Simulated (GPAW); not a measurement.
# A GW chain in GPAW: Bi2SO2 (Pnnm)

Aim: the G0W0 gap of Bi2SO2 (Pnnm) on LDA, step by step.

Method: LDA and many-body steps on it, plane waves, in GPAW 26.7.0.

### Step 1. Starting point

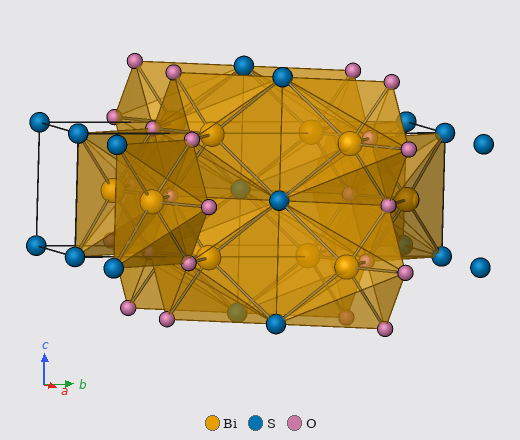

The starting structure, seen slightly off an axis (bismuth orange, sulfur blue, oxygen pink). 2×1×1 cells are drawn. Bonds to atoms that aren't drawn are left out. Some periodic images of atoms are drawn too.

Coordinates:

```
Bi S O
1.0
     3.87730    0.00000    0.00000
     0.00000   11.96369    0.00000
     0.00000    0.00000    3.84260
Bi S O
4 2 4
Direct
  0.41934 0.85612 0.50000
  0.58066 0.14388 0.50000
  0.91934 0.64388 0.00000
  0.08066 0.35612 0.00000
  0.00000 0.00000 0.00000
  0.50000 0.50000 0.50000
  0.44100 0.74911 0.00000
  0.55900 0.25089 0.00000
  0.94100 0.75089 0.50000
  0.05900 0.24911 0.50000
```

The cell and positions are those that the Materials Project relaxed with its own functionals (PBE, PBE+U or r2SCAN), kept fixed. Spin-orbit coupling is left out unless a step names it.

### Step 2. Ground state

This step: GPAW 26.7.0; DFT, LDA, plane waves, PAW.

The ground-state density comes first.

Contents of run.py:

```python
import json
import numpy as np
from gpaw.mpi import world
from ase import Atoms
from gpaw import GPAW, PW, FermiDirac

atoms = Atoms(['Bi', 'Bi', 'Bi', 'Bi', 'S', 'S', 'O', 'O', 'O', 'O'],
    cell=[[3.8772959500, 0.0000000000, 0.0000000000],
      [0.0000000000, 11.9636884400, 0.0000000000],
      [0.0000000000, 0.0000000000, 3.8426028900]],
    scaled_positions=[[0.4193374000, 0.8561208300, 0.5000000000],
      [0.5806626000, 0.1438791700, 0.5000000000],
      [0.9193374000, 0.6438791700, 0.0000000000],
      [0.0806626000, 0.3561208300, 0.0000000000],
      [0.0000000000, 0.0000000000, 0.0000000000],
      [0.5000000000, 0.5000000000, 0.5000000000],
      [0.4409972500, 0.7491085300, 0.0000000000],
      [0.5590027500, 0.2508914700, 0.0000000000],
      [0.9409972500, 0.7508914700, 0.5000000000],
      [0.0590027500, 0.2491085300, 0.5000000000]],
    pbc=(True, True, True))
calc = GPAW(mode=PW(600),
    xc='LDA',
    kpts={'size': (6, 2, 6), 'gamma': True},
    occupations=FermiDirac(0.001),
    nbands=-11,
    convergence={'density': 1e-6, 'bands': -3},
    maxiter=100,
    txt='gs.txt')
atoms.calc = calc
res = {'energy': atoms.get_potential_energy()}
kpts = calc.get_ibz_k_points()
res['kpts'] = kpts
res['eigenvalues'] = [calc.get_eigenvalues(kpt=k) for k in range(len(kpts))]
res['n_electrons'] = calc.get_number_of_electrons()
calc.write('gs.gpw')

if world.rank == 0:
    with open('result.json', 'w') as f:
        json.dump(res, f, default=lambda x: x.tolist())
```

Command:

```sh
mpirun -n 4 gpaw python run.py
```

Numbers of over 12 decimals in the logs are rounded to 6 here.

The log of the run:

```text
__  _  _
 | _ |_)|_||  |
 |__||  | ||/\| - 26.7.0

Input parameters:
  mode=PW(ecut=600.0),
  convergence={'density': 1e-06, 'bands': -3},
  kpts=MonkhorstPack(size=(6, 2, 6), gamma=True),
  maxiter=100,
  nbands=-11,
  occupations=Occupations(name='fermi-dirac', width=0.001, fixmagmom=False),
  xc=XC(name='LDA')
  [... matrices ...]
Diagonalizing LCAO Hamiltonian
Converting LCAO to pw mode
        .---------.
       /|         |
      / |         |
     /  |         |
    /   |  Bi   O |
   /    .---------.
  /    / S       /
 *    /    O   Bi
 | O /  Bi     /
 |  /         /
 | /Bi  O    /
 |/         /
 S---------*

Atoms  # Å, Bohr magnetons
|   | symbol |        x |         y |        z |    initial magnetic moments |
| 0 |     Bi | 1.625895 | 10.242363 | 1.921301 | ( 0.0000,  0.0000,  0.0000) |
| 1 |     Bi | 2.251401 |  1.721326 | 1.921301 | ( 0.0000,  0.0000,  0.0000) |
| 2 |     Bi | 3.564543 |  7.703170 | 0.000000 | ( 0.0000,  0.0000,  0.0000) |
| 3 |     Bi | 0.312753 |  4.260519 | 0.000000 | ( 0.0000,  0.0000,  0.0000) |
| 4 |      S | 0.000000 |  0.000000 | 0.000000 | ( 0.0000,  0.0000,  0.0000) |
| 5 |      S | 1.938648 |  5.981844 | 1.921301 | ( 0.0000,  0.0000,  0.0000) |
| 6 |      O | 1.709877 |  8.962101 | 0.000000 | ( 0.0000,  0.0000,  0.0000) |
| 7 |      O | 2.167419 |  3.001587 | 0.000000 | ( 0.0000,  0.0000,  0.0000) |
| 8 |      O | 3.648525 |  8.983432 | 1.921301 | ( 0.0000,  0.0000,  0.0000) |
| 9 |      O | 0.228771 |  2.980257 | 1.921301 | ( 0.0000,  0.0000,  0.0000) |

Unit cell  # Å
| periodic |        x |         y |        z |   lengths |    angles |
|      yes | 3.877296 |  0.000000 | 0.000000 |  3.877296 | 90.000000 |
|      yes | 0.000000 | 11.963688 | 0.000000 | 11.963688 | 90.000000 |
|      yes | 0.000000 |  0.000000 | 3.842603 |  3.842603 | 90.000000 |

Number of symmetries: 4
Symmetry operations  # r_c * U_cc + t_c -> r_c
|   | kind |            matrix            |
| 0 |  E   |  1, 0, 0,  0, 1, 0,  0, 0, 1 |
| 1 |  σ   |  1, 0, 0,  0, 1, 0,  0, 0,-1 |
| 2 |  C2  | -1, 0, 0,  0,-1, 0,  0, 0, 1 |
| 3 |  i   | -1, 0, 0,  0,-1, 0,  0, 0,-1 |

BZ-sampling:
  Number of BZ points: 72
  Number of IBZ points: 32

  Monkhorst-Pack size: [6, 2, 6]
  Monkhorst-Pack shift: [0.083333, 0.25, 0.083333]

K-points  # in reciprocal-cell coordinates
|     |                                coordinates |     weight |
|   0 | (  0.00000000,   0.00000000,   0.00000000) | 0.01388889 |
|   1 | (  0.00000000,   0.00000000,   0.16666667) | 0.02777778 |
|   2 | (  0.00000000,   0.00000000,   0.33333333) | 0.02777778 |
|   3 | (  0.00000000,   0.00000000,   0.50000000) | 0.01388889 |
|   4 | (  0.00000000,   0.50000000,   0.00000000) | 0.01388889 |
|   5 | (  0.00000000,   0.50000000,   0.16666667) | 0.02777778 |
|   6 | (  0.00000000,   0.50000000,   0.33333333) | 0.02777778 |
|   7 | (  0.00000000,   0.50000000,   0.50000000) | 0.01388889 |
|   8 | (  0.16666667,   0.00000000,   0.00000000) | 0.02777778 |
|   9 | (  0.16666667,   0.00000000,   0.16666667) | 0.05555556 |
| ... |                                            |            |
|  31 | (  0.50000000,   0.50000000,   0.50000000) | 0.01388889 |

Plane wave coefficients: 5976
Cutoff: 600.0 eV

Spin-components: 1 (collinear spins)
Bands:           59
Projectors:      54
Spin-degeneracy: 2
Datatype:        complex128

  Storage: CPU
  Wave functions: 180_130_304 bytes (45_032_576 per core)
  Projectors: 106_856_960 bytes (26_714_240 per core)
  [... matrices ...]
Parallelization:
  kpt:    4
  domain: 1
  band:   1

Density:
  Valence electrons: 96.0
  Components: 1
  Grid points: [24 70 24]
  Charge: 0.0  # |e|

Potential:
  Grid points: [24 70 24]

species:
  Bi:
    name:    Bismuth
    Z:       83.0
    valence: 15
    core:    68
    charge:  0.0  # [|e|]
    compensation charges:
      type: gauss
      rc: 0.38  # [Å]
      lmax: 2
    cutoffs:
      filter: 2.23  # [Å]
      core: 2.33  # [Å]
    projectors
    | kind |    occ | energy [eV] | rcut [Å] |
    |   6s |  2.000 |     -14.665 |    1.286 |
    |   6p |  3.000 |      -4.777 |    1.275 |
    |   5d | 10.000 |     -27.225 |    1.349 |
    |    s |        |      12.546 |    1.286 |
    |    p |        |      22.434 |    1.275 |
    |    d |        |      -0.013 |    1.349 |

    Using partial waves for Bi as LCAO basis

  S:
    name:    Sulfur
    Z:       16.0
    valence: 6
    core:    10
    charge:  0.0  # [|e|]
    compensation charges:
      type: gauss
      rc: 0.24  # [Å]
      lmax: 2
    cutoffs:
      filter: 1.77  # [Å]
      core: 1.66  # [Å]
    projectors
    | kind |    occ | energy [eV] | rcut [Å] |
    |   3s |  2.000 |     -17.278 |    0.974 |
    |   3p |  4.000 |      -7.106 |    0.979 |
    |    s |        |       9.933 |    0.974 |
    |    p |        |      20.105 |    0.979 |
    |    d |        |       0.000 |    0.900 |

    Using partial waves for S as LCAO basis

  O:
    name:    Oxygen
    Z:       8.0
    valence: 6
    core:    2
    charge:  0.0  # [|e|]
    compensation charges:
      type: gauss
      rc: 0.21  # [Å]
      lmax: 2
    cutoffs:
      filter: 1.17  # [Å]
      core: 0.83  # [Å]
    projectors
    | kind |    occ | energy [eV] | rcut [Å] |
    |   2s |  2.000 |     -23.752 |    0.688 |
    |   2p |  4.000 |      -9.195 |    0.598 |
    |    s |        |       3.459 |    0.688 |
    |    p |        |      18.016 |    0.598 |
    |    d |        |       0.000 |    0.619 |

    Using partial waves for O as LCAO basis

Reference energy: -2367914.190859  # eV

eigensolver:
  PPCG
  Converge bands: -3
  niter=2

density mixing:
  MSR1-Mixer
  Pratt-step length: 0.05
  Maximum mixing coefficient: 0.75
  Old densities: 10
  SVD Regularization: 0.005
  Good broyden scale: 1.0
  Trust region scale: 1.0
  Backstep threshold: 4.0
  History deletion threshold: 6.0
  Fourier metric: weight=20.0, sigma=0.015

occupation numbers:
  Fermi-Dirac:
    width: 0.0010  # eV

poisson solver:
  ecut: 4800.0  # eV

xc functional:
  name: None

Initialization done in: 3.873 s

convergence criteria:
- Maximum integral of absolute [dens]ity change: 1e-06 electrons / valence electron
- Maximum [total energy] change in last 3 cyles: 0.0005 eV / valence electron
- Maximum integral of absolute [eigenst]ate change: 4e-08 eV^2 / valence electron
maximum number of iterations: 100

SCF iterations
|iter     |     time |      energy | eigst |  dens |
|iter:   1|  |  -72.562863 | +0.11 |       |
|iter:   2|  |  -70.164245 | -1.25 | -0.96 |
|iter:   3|  |  -64.750331 | -0.80 | -1.02 |
|iter:   4|  |  -64.695789 | -2.07 | -1.56 |
|iter:   5|  |  -64.677229 | -2.34 | -1.80 |
|iter:   6|  |  -64.654570c| -2.81 | -2.11 |
|iter:   7|  |  -64.655569c| -3.33 | -3.00 |
|iter:   8|  |  -64.654945c| -3.72 | -3.16 |
|iter:   9|  |  -64.655004c| -4.11 | -3.59 |
|iter:  10|  |  -64.655014c| -4.58 | -4.31 |
|iter:  11|  |  -64.655015c| -4.60 | -4.69 |
|iter:  12|  |  -64.655015c| -4.60 | -5.40 |
|iter:  13|  |  -64.655015c| -4.49 | -5.61 |
|iter:  14|  |  -64.655015c| -4.62 | -6.07c|
|iter:  15|  |  -64.655015c| -4.91 | -6.59c|
|iter:  16|  |  -64.655015c| -4.84 | -7.19c|
|iter:  17|  |  -64.655015c| -4.80 | -7.58c|
|iter:  18|  |  -64.655015c| -4.87 | -7.75c|
|iter:  19|  |  -64.655015c| -5.23 | -8.05c|
|iter:  20|  |  -64.655015c| -5.12 | -8.49c|
|iter:  21|  |  -64.655015c| -5.20 | -8.72c|
|iter:  22|  |  -64.655015c| -5.68 | -8.95c|
|iter:  23|  |  -64.655015c| -5.65 | -9.29c|
|iter:  24|  |  -64.655015c| -5.71 | -9.24c|
|iter:  25|  |  -64.655015c| -5.75 | -9.63c|
|iter:  26|  |  -64.655015c| -5.80 | -9.94c|
|iter:  27|  |  -64.655015c| -5.88 | -9.84c|
|iter:  28|  |  -64.655015c| -5.88 |-10.28c|
|iter:  29|  |  -64.655015c| -6.00 |-10.24c|
|iter:  30|  |  -64.655015c| -6.10 |-10.50c|
|iter:  31|  |  -64.655015c| -6.11 |-10.51c|
|iter:  32|  |  -64.655015c| -6.50 |-10.85c|
|iter:  33|  |  -64.655015c| -6.54 |-10.67c|
|iter:  34|  |  -64.655015c| -6.66 |-10.69c|
|iter:  35|  |  -64.655015c| -6.70 |-11.04c|
|iter:  36|  |  -64.655015c| -6.75 |-11.94c|
|iter:  37|  |  -64.655015c| -6.77 |-11.93c|
|iter:  38|  |  -64.655015c| -7.05 |-11.91c|
|iter:  39|  |  -64.655015c| -6.94 |-12.22c|
|iter:  40|  |  -64.655015c| -6.87 |-12.96c|
|iter:  41|  |  -64.655015c| -7.08 |-12.79c|
|iter:  42|  |  -64.655015c| -7.15 |-13.73c|
|iter:  43|  |  -64.655015c| -7.31 |-13.39c|
|iter:  44|  |  -64.655015c| -7.45c|-13.88c|

Converged in 44 steps
SCF loop duration: 96.696 s (2.198 s/step)
Energy contributions relative to reference atoms: (reference = -2367914.190859)
  [... matrices ...]
Energy contributions:
  Kinetic:         113.884152
  Coulomb:        -106.983800
  Zero:             -5.706158
  External:          0.000000
  Xc:              -65.849209
  Entropy:          -0.000000
  Spinorbit:         0.000000
  ----------------------------
  Free energy:     -64.655015
  Extrapolated:    -64.655015

dipole moment: (-12.419678, -38.321851, -63.852710)  # |e|*Ang

Fermi level: 6.625
Eigenvalues  # (at kpt = [0.000, 0.000, 0.000])
| band index |      eig [eV] | occ [0-2] |
|          0 |       -16.296 |     2.000 |
|        ... |               |           |
|         40 |         4.350 |     2.000 |
|         41 |         4.815 |     2.000 |
|         42 |         5.551 |     2.000 |
|         43 |         5.584 |     2.000 |
|         44 |         5.587 |     2.000 |
|         45 |         5.924 |     2.000 |
|         46 |         6.100 |     2.000 |
|         47 |         6.188 |     2.000 |
|         48 |         7.261 |     0.000 |
[...]
|         52 |        10.138 |     0.000 |
|         53 |        11.011 |     0.000 |
|         54 |        11.292 |     0.000 |
|         55 |        11.333 |     0.000 |
|        ... |               |           |
|         58 |        12.825 |     0.000 |

Gap: 0.737 eV
Transition (v -> c):
  (s=0, k=28, n=47, [0.50, 0.50, 0.00]) -> (s=0, k=0, n=48, [0.00, 0.00, 0.00])
Direct/indirect transitions are different
Direct gap: 1.074 eV
Transition at: (s=0, k=0, n=47, [0.00, 0.00, 0.00])
# Writing to gs.gpw (mode='')
  [... matrices ...]
```

Elapsed: 1.7 min, on 4 MPI ranks of AMD EPYC 9R14 (Zen 4), shared host; peak memory 1.2 GiB.

This step gave:

| Quantity | Value |
| --- | --- |
| total energy | -64.6550 eV |
| gap | 0.7375 eV |
| k of the valence top | 0.5, 0.5, 0 |
| k of the conduction bottom | 0, 0, 0 |
| least direct gap | 1.074 eV |

The gap is indirect, with the least direct gap 0.34 eV higher.

### Step 3. Empty states on the mesh, 4×1×4 mesh, 609 bands

The sums over transitions need many empty states on a uniform mesh; this step solves for them.

Contents of run.py:

```python
import json
import numpy as np
from gpaw.mpi import world
from gpaw import GPAW

calc = GPAW('gs.gpw').fixed_density(kpts={'size': (4, 1, 4), 'gamma': True},
    parallel={'domain': 1, 'band': 1},
    txt='nscf.txt')
calc.diagonalize_full_hamiltonian(nbands=609)
calc.write('full.gpw', mode='all')
res = {}
kpts = calc.get_ibz_k_points()
res['kpts'] = kpts
res['eigenvalues'] = [calc.get_eigenvalues(kpt=k) for k in range(len(kpts))]
res['n_electrons'] = calc.get_number_of_electrons()

if world.rank == 0:
    with open('result.json', 'w') as f:
        json.dump(res, f, default=lambda x: x.tolist())
```

Command:

```sh
mpirun -n 4 gpaw python run.py
```

The log of the run:

```text
Diagonalizing LCAO Hamiltonian
Converting LCAO to pw mode
convergence criteria:
- Maximum integral of absolute [eigenst]ate change: 4e-08 eV^2 / valence electron
maximum number of iterations: 100

SCF iterations
|iter     |     time |      energy | eigst |  dens |
|iter:   1|  |             | +0.26 |       |
|iter:   2|  |             | -1.23 |       |
|iter:   3|  |             | -2.20 |       |
[...]
|iter:  48|  |             | -6.02 |       |
|iter:  49|  |             | -6.08 |       |
[... further lines of this kind ...]
|iter:  85|  |             | -7.41c|       |
SCF steps: 85
  __  _  _
 | _ |_)|_||  |
 |__||  | ||/\| - 26.7.0

Input parameters:
  mode=PW(ecut=600.0),
  convergence={'density': 1e-06, 'bands': -3},
  gpts=array([24, 70, 24]),
  kpts=MonkhorstPack(size=(4, 1, 4), gamma=True),
  maxiter=100,
  nbands=59,
  occupations=Occupations(name='fermi-dirac', width=0.001, fixmagmom=False),
  parallel={'domain': 1, 'band': 1},
  xc=XC(name='LDA')
Matrix size: 5963x5963
# Writing to full.gpw (mode='all')
  [... matrices ...]

timing:  # [seconds]
  Total: 262.019  # ━━━━━━━━━━━━━━━━━━━━━━━━━━━━━━━━━━━━━━━━━━━━━━━━━━━━━━━━━
```

Elapsed: 5.2 min, on 4 MPI ranks; peak memory 12 GiB; 21 min of CPU time.

This step gave:

* gap: 0.7403 eV
* k of the valence top: 0.5, 0, 0
* k of the conduction bottom: 0, 0, 0
* least direct gap: 1.074 eV
* k points computed: 9
* lowest point of the top converged band, above the valence top: 113.5112 eV

On this mesh the gap is 0.740 eV.

(Part 1 of 2 ends here.)

[Paths, hosts, dates, memory and timing lines, banners, echoed tables and standing remarks are left out of the program output.]

[Logs are printed without paths, hosts, clocks, repeated set-up lines and the standing remarks that a program may print on its own settings, such as how far it seeks lower states.]

[Runs of the session that timed out or met a known fault of the program may be left out.]

[Hosts, paths, dates, database ids (printed as entryN), source tags and the programs' standing remarks are cut or masked in the printed files.]
